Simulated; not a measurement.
TiO2

```
Ti O
1.0
     4.65530    0.00000    0.00000
     0.00000    4.65530    0.00000
     0.00000    0.00000    2.91749
Ti O
2 4
Cartesian
  0.0000 0.0000 0.0000
  2.3277 2.3277 1.4587
  1.4150 1.4150 0.0000
  0.9127 3.7426 1.4587
  3.2403 3.2403 0.0000
  3.7426 0.9127 1.4587
```

Space group P4₂/mnm; a point of a scan over the structure, not its minimum; computed pressure about −10 GPa in this cell; computed without spin polarisation; PAW files of the earlier set (soft_1).

Level of theory: DFT LDA, scalar-relativistic, plane waves, PAW.

In a PAW calculation such maps are meaningful between the atoms, not at the nuclei.

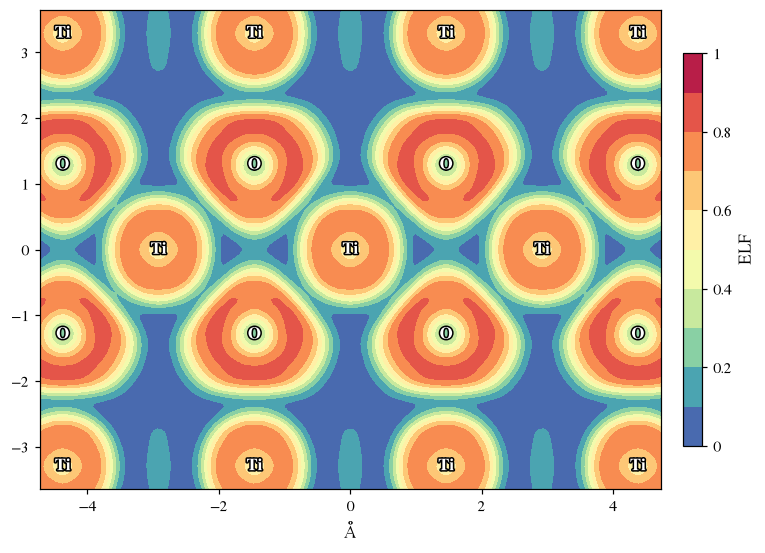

Figure 1. Electron localisation function on the (11̄0) plane of the conventional cell.

What do the fields say about this system?

The section cuts through Ti and O sites.
Ti–O (1.95 Å): the ELF peaks at about 0.80 in the valence shell of O, 0.6 Å from its nucleus, and is about 0.20 at the midpoint; no localised pair shows between them.
Ti–Ti (2.92 Å): the ELF is about 0.10 at the midpoint (no localised pair shows between them).
Ti–O (2.00 Å): the ELF peaks at about 0.85 in the valence shell of O, 0.6 Å from its nucleus, and is about 0.20 at the midpoint (no localised pair shows between them).
The features right at Ti lie inside the PAW spheres, where the map follows smoothed inner orbitals and isn't to be read closely.

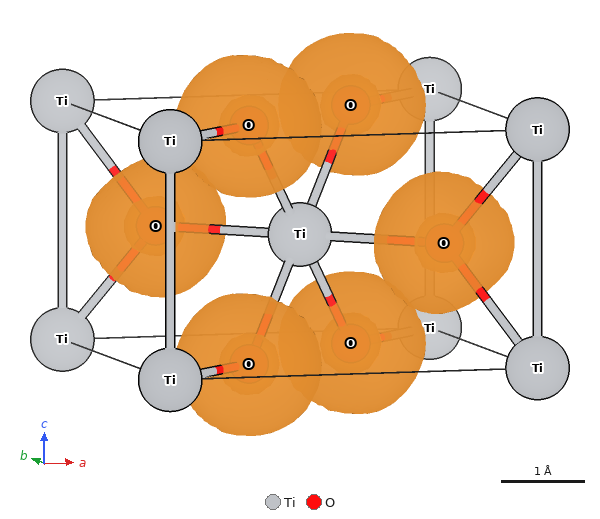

Figure 2. Isosurface of the electron localisation function at 0.7 (orange), seen slightly off an axis. Core shells and regions of very low density are left out. Sticks mark near contacts.

Describe the localisation domains.

The surface consists of four regions wrapped around O (the valence shell of each), counted in one cell of 6 atoms. Any copies at cell faces, edges or corners count once.

Metal or insulator at this level of theory?

It is gapped, with a Kohn–Sham gap of 1.8 eV on the k-point mesh (the band edges may lie off the mesh, which would make the gap smaller).

Cost: the LDA single point behind this (6 atoms in its input) needed 10 s on 2 threads of Arm Neoverse N1, with a peak memory of 0.4 GiB. Command: `dft run input.yaml --threads 2 --pin off --max-ram 4096MiB --backend cpu --events-out ev --progress --plain --runs-dir out`. The host was shared with other jobs. The program was a development build.
